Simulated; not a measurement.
# C2 (triplet): wB97M-V, B2PLYP over a scan of the distance C1–C2, 6-31G

Aim: run C2 (triplet) with these functionals over a scan of the distance C1–C2, and hold them against the top wave-function level at the same points.

Computed with an electronic-structure code, Gaussian basis. Level: 6-31G, all electrons in the functionals, frozen cores in the correlation of double hybrids and RPA.

The runs, in order: wB97M-V, B2PLYP, at 1.046 Å; 1.185 Å; 1.301 Å; 1.396 Å; 1.627 Å; 1.785 Å; 2.034 Å; 2.418 Å; 2.893 Å; 3.594 Å; 4.478 Å.

21 further runs of the same task are left out: 1 for a known fault of the program, 15 that didn't finish, 5 set aside as unsound or not needed.

## Step 1: What is computed

The geometry derives from a PBE0/def2-TZVP stationary point (not a proven minimum). One bond is set to the value named and the two fragments are kept rigid.

2 atoms, charge 0, spin multiplicity 3.

Atoms are counted from 1 here; the program's logs count them from 0.

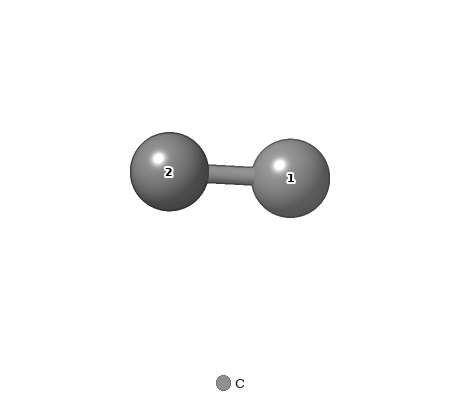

The geometry (carbon grey); atoms are numbered from 1 in the order of the file.

No dispersion term is added; wB97M-V holds VV10 nonlocal correlation.

The geometry shown and the zero of energy belong to the point 1.301 Å. The yardstick, FCI, and other wave-function levels (R restricted, U unrestricted, valence and pair active spaces) come from earlier runs.

## Step 2: wB97M-V, 1.046 Å

Contents of in.yaml:

```yaml
crystal:
  periodic: [false, false, false]
  atoms:
    - {symbol: C, position_ang: [0.000000, 0.000000, 0.000000]}
    - {symbol: C, position_ang: [0.000000, 0.000000, 1.046000]}
basis:
  gaussian: {orbitals: 6-31G}
magnetization: {spin_polarized: true, initial_magnetization: 2}
hamiltonian: {xc: {name: wB97M-V}}
output: {orbitals: {seedname: orbitals}}
```

Command:

```sh
$ dft run in.yaml --threads 1 --pin off --events-out ev --progress --plain --max-ram 2393MiB
```

What it wrote, shortened:

```text
Functional definition: wB97M-V
  name "wB97M-V"
  cite "Mardirossian & Head-Gordon, J. Chem. Phys. 144, 214110 (2016) doi:10.1063/1.4952647"
  cite "Becke, J. Chem. Phys. 107, 8554 (1997) doi:10.1063/1.475007"
  cite "Vydrov & Van Voorhis, J. Chem. Phys. 133, 244103 (2010) doi:10.1063/1.3521275"
  # Of w^i u^j: cxij and so on, Table III.
[...]
  gx(w, u) = 1 - cx + cx01*u + cx10*w
  gss(w, u) = css00 + css04*u^4 + css10*w + css20*w^2 + css43*w^4*u^3
  gos(w, u) = cos00 + cos10*w + (cos20 + cos21*u)*w^2 + (cos60 + cos61*u)*w^6
[...]
      + integral(e_c_pw_mod_opposite_spin*gos(b97_w_opposite, b97_u_opposite)) + vv10(b, c)
254 factors; integrals over basis functions are off by at most 1.7e-4 eV
78 factors; integrals over basis functions are off by at most 4.3e-6 eV
[...]
a density is far from that of the atoms, so the factors are made again for it
268 factors; integrals over basis functions are off by at most 2.1e-5 eV
78 factors; integrals over basis functions are off by at most 2.2e-6 eV
mean field -2061.16660040 eV, -75.7464754557 hartree, gradient 2.5e-5 eV, S^2 2.000811; 0 other end points of the search recorded, 0 dependent functions left out
reference -2061.16661638 eV, -75.7464760430 hartree; 7, 5 occupied and 11, 13 virtual orbitals, 268 factors
Total energy: -2061.16661638 eV, -75.7464760430 hartree
```

It took 1.7 s on 1 thread of Arm Neoverse V2, shared host.

From the report: ⟨S²⟩ of the determinant 2.001 (pure triplet: 2.00).

## Step 3: wB97M-V, 1.185 Å

Contents of in.yaml:

```yaml
crystal:
  periodic: [false, false, false]
  atoms:
    - {symbol: C, position_ang: [0.000000, 0.000000, 0.000000]}
    - {symbol: C, position_ang: [0.000000, 0.000000, 1.185000]}
basis:
  gaussian: {orbitals: 6-31G}
magnetization: {spin_polarized: true, initial_magnetization: 2}
hamiltonian: {xc: {name: wB97M-V}}
output: {forces: true, orbitals: {seedname: orbitals}}
```

Launched as before.

What it wrote, shortened:

```text
Functional definition: wB97M-V
  name "wB97M-V"
  cite "Mardirossian & Head-Gordon, J. Chem. Phys. 144, 214110 (2016) doi:10.1063/1.4952647"
  cite "Becke, J. Chem. Phys. 107, 8554 (1997) doi:10.1063/1.475007"
  cite "Vydrov & Van Voorhis, J. Chem. Phys. 133, 244103 (2010) doi:10.1063/1.3521275"
  # Of w^i u^j: cxij and so on, Table III.
[...]
  gx(w, u) = 1 - cx + cx01*u + cx10*w
  gss(w, u) = css00 + css04*u^4 + css10*w + css20*w^2 + css43*w^4*u^3
  gos(w, u) = cos00 + cos10*w + (cos20 + cos21*u)*w^2 + (cos60 + cos61*u)*w^6
[...]
      + integral(e_c_pw_mod_opposite_spin*gos(b97_w_opposite, b97_u_opposite)) + vv10(b, c)
254 factors; integrals over basis functions are off by at most 2.1e-4 eV
78 factors; integrals over basis functions are off by at most 4.7e-6 eV
[...]
mean field -2063.55758735 eV, -75.8343426055 hartree, gradient 4.4e-6 eV, S^2 2.001746; 3 other end points of the search recorded, 0 dependent functions left out
[...]
reference -2063.55760355 eV, -75.8343432007 hartree; 7, 5 occupied and 11, 13 virtual orbitals, 254 factors
Total energy: -2063.55760355 eV, -75.8343432007 hartree
Atom 0 at     0.000000     0.000000     0.000000 Å, force    -0.000000     0.000000   -13.180495 eV/Å
Atom 1 at     0.000000     0.000000     1.185000 Å, force    -0.000000     0.000000    13.180495 eV/Å
Dipole moment:    -0.000000    -0.000000     0.000000 e Å
```

Wall time 1.3 s (1 thread of Arm Neoverse V2, shared host).

From the report: ⟨S²⟩ of the determinant 2.002 (pure triplet: 2.00).

## Step 4: wB97M-V, 1.301 Å

Changes to in.yaml since step 3:

```diff
@@ -4,3 +4,3 @@
     - {symbol: C, position_ang: [0.000000, 0.000000, 0.000000]}
-    - {symbol: C, position_ang: [0.000000, 0.000000, 1.185000]}
+    - {symbol: C, position_ang: [0.000000, 0.000000, 1.301443]}
 basis:
```

The command is unchanged.

What it wrote, shortened:

```text
Functional definition: wB97M-V
  name "wB97M-V"
  cite "Mardirossian & Head-Gordon, J. Chem. Phys. 144, 214110 (2016) doi:10.1063/1.4952647"
  cite "Becke, J. Chem. Phys. 107, 8554 (1997) doi:10.1063/1.475007"
  cite "Vydrov & Van Voorhis, J. Chem. Phys. 133, 244103 (2010) doi:10.1063/1.3521275"
  # Of w^i u^j: cxij and so on, Table III.
[...]
  gx(w, u) = 1 - cx + cx01*u + cx10*w
  gss(w, u) = css00 + css04*u^4 + css10*w + css20*w^2 + css43*w^4*u^3
  gos(w, u) = cos00 + cos10*w + (cos20 + cos21*u)*w^2 + (cos60 + cos61*u)*w^6
[...]
      + integral(e_c_pw_mod_opposite_spin*gos(b97_w_opposite, b97_u_opposite)) + vv10(b, c)
254 factors; integrals over basis functions are off by at most 2.3e-4 eV
78 factors; integrals over basis functions are off by at most 2.5e-6 eV
[...]
mean field -2064.33984203 eV, -75.8630899348 hartree, gradient 5.9e-6 eV, S^2 2.002245; 3 other end points of the search recorded, 0 dependent functions left out
[...]
reference -2064.33985849 eV, -75.8630905397 hartree; 7, 5 occupied and 11, 13 virtual orbitals, 254 factors
Total energy: -2064.33985849 eV, -75.8630905397 hartree
Atom 0 at     0.000000     0.000000     0.000000 Å, force     0.000000     0.000000    -1.519444 eV/Å
Atom 1 at     0.000000     0.000000     1.301443 Å, force     0.000000     0.000000     1.519444 eV/Å
Dipole moment:     0.000000    -0.000000     0.000000 e Å
```

Wall time 1.2 s (1 thread of Arm Neoverse V2, shared host).

From the report: ⟨S²⟩ of the determinant 2.002 (pure triplet: 2.00).

## Step 5: wB97M-V, 1.396 Å

Changes to in.yaml since step 4:

```diff
@@ -4,3 +4,3 @@
     - {symbol: C, position_ang: [0.000000, 0.000000, 0.000000]}
-    - {symbol: C, position_ang: [0.000000, 0.000000, 1.301443]}
+    - {symbol: C, position_ang: [0.000000, 0.000000, 1.396000]}
 basis:
```

The command is unchanged.

What it wrote, shortened:

```text
Functional definition: wB97M-V
  name "wB97M-V"
  cite "Mardirossian & Head-Gordon, J. Chem. Phys. 144, 214110 (2016) doi:10.1063/1.4952647"
  cite "Becke, J. Chem. Phys. 107, 8554 (1997) doi:10.1063/1.475007"
  cite "Vydrov & Van Voorhis, J. Chem. Phys. 133, 244103 (2010) doi:10.1063/1.3521275"
  # Of w^i u^j: cxij and so on, Table III.
[...]
  gx(w, u) = 1 - cx + cx01*u + cx10*w
  gss(w, u) = css00 + css04*u^4 + css10*w + css20*w^2 + css43*w^4*u^3
  gos(w, u) = cos00 + cos10*w + (cos20 + cos21*u)*w^2 + (cos60 + cos61*u)*w^6
[...]
      + integral(e_c_pw_mod_opposite_spin*gos(b97_w_opposite, b97_u_opposite)) + vv10(b, c)
254 factors; integrals over basis functions are off by at most 2.3e-4 eV
78 factors; integrals over basis functions are off by at most 2.5e-6 eV
[...]
mean field -2064.22133725 eV, -75.8587349645 hartree, gradient 7.8e-7 eV, S^2 2.002901; 2 other end points of the search recorded, 0 dependent functions left out
[...]
reference -2064.22135393 eV, -75.8587355773 hartree; 7, 5 occupied and 11, 13 virtual orbitals, 254 factors
Total energy: -2064.22135393 eV, -75.8587355773 hartree
Atom 0 at     0.000000     0.000000     0.000000 Å, force     0.000000    -0.000000     3.528962 eV/Å
Atom 1 at     0.000000     0.000000     1.396000 Å, force     0.000000     0.000000    -3.528962 eV/Å
Dipole moment:     0.000000    -0.000000    -0.000000 e Å
```

It took 1.5 s on 1 thread of Arm Neoverse V2, shared host.

From the report: ⟨S²⟩ of the determinant 2.003 (pure triplet: 2.00).

From 1.301 Å: +2.7 kcal/mol.

## Step 6: wB97M-V, 1.627 Å

Contents of in.yaml:

```yaml
crystal:
  periodic: [false, false, false]
  atoms:
    - {symbol: C, position_ang: [0.000000, 0.000000, 0.000000]}
    - {symbol: C, position_ang: [0.000000, 0.000000, 1.627000]}
basis:
  gaussian: {orbitals: 6-31G}
magnetization: {spin_polarized: true, initial_magnetization: 2}
hamiltonian: {xc: {name: wB97M-V}}
output: {orbitals: {seedname: orbitals}}
```

Same command.

What it wrote, shortened:

```text
Functional definition: wB97M-V
  name "wB97M-V"
  cite "Mardirossian & Head-Gordon, J. Chem. Phys. 144, 214110 (2016) doi:10.1063/1.4952647"
  cite "Becke, J. Chem. Phys. 107, 8554 (1997) doi:10.1063/1.475007"
  cite "Vydrov & Van Voorhis, J. Chem. Phys. 133, 244103 (2010) doi:10.1063/1.3521275"
  # Of w^i u^j: cxij and so on, Table III.
[...]
  gx(w, u) = 1 - cx + cx01*u + cx10*w
  gss(w, u) = css00 + css04*u^4 + css10*w + css20*w^2 + css43*w^4*u^3
  gos(w, u) = cos00 + cos10*w + (cos20 + cos21*u)*w^2 + (cos60 + cos61*u)*w^6
[...]
      + integral(e_c_pw_mod_opposite_spin*gos(b97_w_opposite, b97_u_opposite)) + vv10(b, c)
254 factors; integrals over basis functions are off by at most 2.2e-4 eV
78 factors; integrals over basis functions are off by at most 4.9e-6 eV
[...]
mean field -2063.05201460 eV, -75.8157631496 hartree, gradient 1.4e-6 eV, S^2 2.001648; 1 other end points of the search recorded, 0 dependent functions left out
reference -2063.05203185 eV, -75.8157637837 hartree; 7, 5 occupied and 11, 13 virtual orbitals, 254 factors
Total energy: -2063.05203185 eV, -75.8157637837 hartree
```

Run time: 1.4 s. Hardware: 1 thread of Arm Neoverse V2, shared host.

From the report: ⟨S²⟩ of the determinant 2.002 (pure triplet: 2.00).

From 1.301 Å: +29.7 kcal/mol.

## Step 7: wB97M-V, 1.785 Å

Changes to in.yaml since step 6:

```diff
@@ -4,3 +4,3 @@
     - {symbol: C, position_ang: [0.000000, 0.000000, 0.000000]}
-    - {symbol: C, position_ang: [0.000000, 0.000000, 1.627000]}
+    - {symbol: C, position_ang: [0.000000, 0.000000, 1.785000]}
 basis:
```

Launched as before.

What it wrote, shortened:

```text
Functional definition: wB97M-V
  name "wB97M-V"
  cite "Mardirossian & Head-Gordon, J. Chem. Phys. 144, 214110 (2016) doi:10.1063/1.4952647"
  cite "Becke, J. Chem. Phys. 107, 8554 (1997) doi:10.1063/1.475007"
  cite "Vydrov & Van Voorhis, J. Chem. Phys. 133, 244103 (2010) doi:10.1063/1.3521275"
  # Of w^i u^j: cxij and so on, Table III.
[...]
  gx(w, u) = 1 - cx + cx01*u + cx10*w
  gss(w, u) = css00 + css04*u^4 + css10*w + css20*w^2 + css43*w^4*u^3
  gos(w, u) = cos00 + cos10*w + (cos20 + cos21*u)*w^2 + (cos60 + cos61*u)*w^6
[...]
      + integral(e_c_pw_mod_opposite_spin*gos(b97_w_opposite, b97_u_opposite)) + vv10(b, c)
254 factors; integrals over basis functions are off by at most 2.3e-4 eV
78 factors; integrals over basis functions are off by at most 2.6e-6 eV
[...]
mean field -2062.09329494 eV, -75.7805308522 hartree, gradient 1.5e-5 eV, S^2 2.001360; 2 other end points of the search recorded, 0 dependent functions left out
reference -2062.09331259 eV, -75.7805315006 hartree; 7, 5 occupied and 11, 13 virtual orbitals, 254 factors
Total energy: -2062.09331259 eV, -75.7805315006 hartree
```

It took 0.94 s on 1 thread of Arm Neoverse V2, shared host.

From the report: ⟨S²⟩ of the determinant 2.001 (pure triplet: 2.00).

From 1.301 Å: +51.8 kcal/mol.

## Step 8: wB97M-V, 2.034 Å

Changes to in.yaml since step 7:

```diff
@@ -4,3 +4,3 @@
     - {symbol: C, position_ang: [0.000000, 0.000000, 0.000000]}
-    - {symbol: C, position_ang: [0.000000, 0.000000, 1.785000]}
+    - {symbol: C, position_ang: [0.000000, 0.000000, 2.034000]}
 basis:
```

The command is unchanged.

What it wrote, shortened:

```text
Functional definition: wB97M-V
  name "wB97M-V"
  cite "Mardirossian & Head-Gordon, J. Chem. Phys. 144, 214110 (2016) doi:10.1063/1.4952647"
  cite "Becke, J. Chem. Phys. 107, 8554 (1997) doi:10.1063/1.475007"
  cite "Vydrov & Van Voorhis, J. Chem. Phys. 133, 244103 (2010) doi:10.1063/1.3521275"
  # Of w^i u^j: cxij and so on, Table III.
[...]
  gx(w, u) = 1 - cx + cx01*u + cx10*w
  gss(w, u) = css00 + css04*u^4 + css10*w + css20*w^2 + css43*w^4*u^3
  gos(w, u) = cos00 + cos10*w + (cos20 + cos21*u)*w^2 + (cos60 + cos61*u)*w^6
[...]
      + integral(e_c_pw_mod_opposite_spin*gos(b97_w_opposite, b97_u_opposite)) + vv10(b, c)
254 factors; integrals over basis functions are off by at most 1.9e-4 eV
78 factors; integrals over basis functions are off by at most 2.6e-6 eV
[...]
mean field -2060.51555446 eV, -75.7225499587 hartree, gradient 6.7e-6 eV, S^2 2.000957; 5 other end points of the search recorded, 0 dependent functions left out
reference -2060.51557267 eV, -75.7225506279 hartree; 7, 5 occupied and 11, 13 virtual orbitals, 254 factors
Total energy: -2060.51557267 eV, -75.7225506279 hartree
```

Run time: 2.6 s. Hardware: 1 thread of Arm Neoverse V2, shared host.

From the report: ⟨S²⟩ of the determinant 2.001 (pure triplet: 2.00).

From 1.301 Å: +88.2 kcal/mol.

## Step 9: wB97M-V, 2.418 Å

Changes to in.yaml since step 8:

```diff
@@ -4,3 +4,3 @@
     - {symbol: C, position_ang: [0.000000, 0.000000, 0.000000]}
-    - {symbol: C, position_ang: [0.000000, 0.000000, 2.034000]}
+    - {symbol: C, position_ang: [0.000000, 0.000000, 2.418000]}
 basis:
```

The command is unchanged.

What it wrote, shortened:

```text
Functional definition: wB97M-V
  name "wB97M-V"
  cite "Mardirossian & Head-Gordon, J. Chem. Phys. 144, 214110 (2016) doi:10.1063/1.4952647"
  cite "Becke, J. Chem. Phys. 107, 8554 (1997) doi:10.1063/1.475007"
  cite "Vydrov & Van Voorhis, J. Chem. Phys. 133, 244103 (2010) doi:10.1063/1.3521275"
  # Of w^i u^j: cxij and so on, Table III.
[...]
  gx(w, u) = 1 - cx + cx01*u + cx10*w
  gss(w, u) = css00 + css04*u^4 + css10*w + css20*w^2 + css43*w^4*u^3
  gos(w, u) = cos00 + cos10*w + (cos20 + cos21*u)*w^2 + (cos60 + cos61*u)*w^6
[...]
      + integral(e_c_pw_mod_opposite_spin*gos(b97_w_opposite, b97_u_opposite)) + vv10(b, c)
254 factors; integrals over basis functions are off by at most 1.4e-4 eV
78 factors; integrals over basis functions are off by at most 2.7e-6 eV
[...]
mean field -2058.91824876 eV, -75.6638500569 hartree, gradient 2.4e-6 eV, S^2 2.271628; 7 other end points of the search recorded, 0 dependent functions left out
reference -2058.91826759 eV, -75.6638507489 hartree; 7, 5 occupied and 11, 13 virtual orbitals, 254 factors
Total energy: -2058.91826759 eV, -75.6638507489 hartree
```

Run time: 3.4 s. Hardware: 1 thread of Arm Neoverse V2, shared host.

From the report: ⟨S²⟩ of the determinant 2.272 (pure triplet: 2.00).

From 1.301 Å: +125.0 kcal/mol.

## Step 10: wB97M-V, 2.893 Å

Contents of in.yaml:

```yaml
crystal:
  periodic: [false, false, false]
  atoms:
    - {symbol: C, position_ang: [0.000000, 0.000000, 0.000000]}
    - {symbol: C, position_ang: [0.000000, 0.000000, 2.893000]}
basis:
  gaussian: {orbitals: 6-31G}
magnetization: {spin_polarized: true, initial_magnetization: 2}
hamiltonian: {xc: {name: wB97M-V}}
output: {forces: true, orbitals: {seedname: orbitals}}
```

Launched as before.

What it wrote, shortened:

```text
Functional definition: wB97M-V
  name "wB97M-V"
  cite "Mardirossian & Head-Gordon, J. Chem. Phys. 144, 214110 (2016) doi:10.1063/1.4952647"
  cite "Becke, J. Chem. Phys. 107, 8554 (1997) doi:10.1063/1.475007"
  cite "Vydrov & Van Voorhis, J. Chem. Phys. 133, 244103 (2010) doi:10.1063/1.3521275"
  # Of w^i u^j: cxij and so on, Table III.
[...]
  gx(w, u) = 1 - cx + cx01*u + cx10*w
  gss(w, u) = css00 + css04*u^4 + css10*w + css20*w^2 + css43*w^4*u^3
  gos(w, u) = cos00 + cos10*w + (cos20 + cos21*u)*w^2 + (cos60 + cos61*u)*w^6
[...]
      + integral(e_c_pw_mod_opposite_spin*gos(b97_w_opposite, b97_u_opposite)) + vv10(b, c)
254 factors; integrals over basis functions are off by at most 2.0e-4 eV
78 factors; integrals over basis functions are off by at most 3.2e-6 eV
[...]
mean field -2058.34998110 eV, -75.6429666055 hartree, gradient 1.0e-6 eV, S^2 2.990947; 24 other end points of the search recorded, 0 dependent functions left out
[...]
reference -2058.35000062 eV, -75.6429673231 hartree; 7, 5 occupied and 11, 13 virtual orbitals, 254 factors
Total energy: -2058.35000062 eV, -75.6429673231 hartree
Atom 0 at     0.000000     0.000000     0.000000 Å, force     0.000000    -0.000000     0.594200 eV/Å
Atom 1 at     0.000000     0.000000     2.893000 Å, force    -0.000000    -0.000000    -0.594200 eV/Å
Dipole moment:     0.000000     0.000000     0.198187 e Å
```

It took 24 s on 1 thread of Arm Neoverse V2, shared host.

From the report: ⟨S²⟩ of the determinant 2.991 (pure triplet: 2.00). The determinant is far from a pure spin state, so its energy mixes those of several spin states (harmless only where they are near-degenerate, as at dissociation).

From 1.301 Å: +138.1 kcal/mol.

## Step 11: wB97M-V, 3.594 Å

Changes to in.yaml since step 10:

```diff
@@ -4,3 +4,3 @@
     - {symbol: C, position_ang: [0.000000, 0.000000, 0.000000]}
-    - {symbol: C, position_ang: [0.000000, 0.000000, 2.893000]}
+    - {symbol: C, position_ang: [0.000000, 0.000000, 3.594000]}
 basis:
```

Launched as before.

What it wrote, shortened:

```text
Functional definition: wB97M-V
  name "wB97M-V"
  cite "Mardirossian & Head-Gordon, J. Chem. Phys. 144, 214110 (2016) doi:10.1063/1.4952647"
  cite "Becke, J. Chem. Phys. 107, 8554 (1997) doi:10.1063/1.475007"
  cite "Vydrov & Van Voorhis, J. Chem. Phys. 133, 244103 (2010) doi:10.1063/1.3521275"
  # Of w^i u^j: cxij and so on, Table III.
[...]
  gx(w, u) = 1 - cx + cx01*u + cx10*w
  gss(w, u) = css00 + css04*u^4 + css10*w + css20*w^2 + css43*w^4*u^3
  gos(w, u) = cos00 + cos10*w + (cos20 + cos21*u)*w^2 + (cos60 + cos61*u)*w^6
[...]
      + integral(e_c_pw_mod_opposite_spin*gos(b97_w_opposite, b97_u_opposite)) + vv10(b, c)
254 factors; integrals over basis functions are off by at most 2.4e-4 eV
78 factors; integrals over basis functions are off by at most 3.0e-6 eV
[...]
mean field -2058.14247069 eV, -75.6353407386 hartree, gradient 1.8e-9 eV, S^2 2.977520; 15 other end points of the search recorded, 0 dependent functions left out
[...]
reference -2058.14249147 eV, -75.6353415025 hartree; 7, 5 occupied and 11, 13 virtual orbitals, 254 factors
Total energy: -2058.14249147 eV, -75.6353415025 hartree
Atom 0 at     0.000000     0.000000     0.000000 Å, force     0.000000    -0.000000     0.123583 eV/Å
Atom 1 at     0.000000     0.000000     3.594000 Å, force    -0.000000     0.000000    -0.123583 eV/Å
Dipole moment:     0.000000     0.000000     0.003133 e Å
```

Wall time 35 s (1 thread of Arm Neoverse V2, shared host).

From the report: ⟨S²⟩ of the determinant 2.978 (pure triplet: 2.00). The determinant is far from a pure spin state, so its energy mixes those of several spin states (harmless only where they are near-degenerate, as at dissociation).

From 1.301 Å: +142.9 kcal/mol.

## Step 12: wB97M-V, 4.478 Å

Changes to in.yaml since step 11:

```diff
@@ -4,3 +4,3 @@
     - {symbol: C, position_ang: [0.000000, 0.000000, 0.000000]}
-    - {symbol: C, position_ang: [0.000000, 0.000000, 3.594000]}
+    - {symbol: C, position_ang: [0.000000, 0.000000, 4.478000]}
 basis:
```

Launched as before.

What it wrote, shortened:

```text
Functional definition: wB97M-V
  name "wB97M-V"
  cite "Mardirossian & Head-Gordon, J. Chem. Phys. 144, 214110 (2016) doi:10.1063/1.4952647"
  cite "Becke, J. Chem. Phys. 107, 8554 (1997) doi:10.1063/1.475007"
  cite "Vydrov & Van Voorhis, J. Chem. Phys. 133, 244103 (2010) doi:10.1063/1.3521275"
  # Of w^i u^j: cxij and so on, Table III.
[...]
  gx(w, u) = 1 - cx + cx01*u + cx10*w
  gss(w, u) = css00 + css04*u^4 + css10*w + css20*w^2 + css43*w^4*u^3
  gos(w, u) = cos00 + cos10*w + (cos20 + cos21*u)*w^2 + (cos60 + cos61*u)*w^6
[...]
      + integral(e_c_pw_mod_opposite_spin*gos(b97_w_opposite, b97_u_opposite)) + vv10(b, c)
254 factors; integrals over basis functions are off by at most 1.9e-4 eV
78 factors; integrals over basis functions are off by at most 3.2e-6 eV
[...]
mean field -2058.08997539 eV, -75.6334115721 hartree, gradient 1.3e-10 eV, S^2 3.000837; 15 other end points of the search recorded, 0 dependent functions left out
[...]
reference -2058.08999923 eV, -75.6334124484 hartree; 7, 5 occupied and 11, 13 virtual orbitals, 254 factors
Total energy: -2058.08999923 eV, -75.6334124484 hartree
Atom 0 at     0.000000     0.000000     0.000000 Å, force    -0.000000     0.000000     0.021223 eV/Å
Atom 1 at     0.000000     0.000000     4.478000 Å, force    -0.000000     0.000000    -0.021223 eV/Å
Dipole moment:     0.000000    -0.000000    -0.007438 e Å
```

It took 67 s on 1 thread of Arm Neoverse V2, shared host.

From the report: ⟨S²⟩ of the determinant 3.001 (pure triplet: 2.00). The determinant is far from a pure spin state, so its energy mixes those of several spin states (harmless only where they are near-degenerate, as at dissociation).

From 1.301 Å: +144.1 kcal/mol.

(Continued in part 2 of 2.)
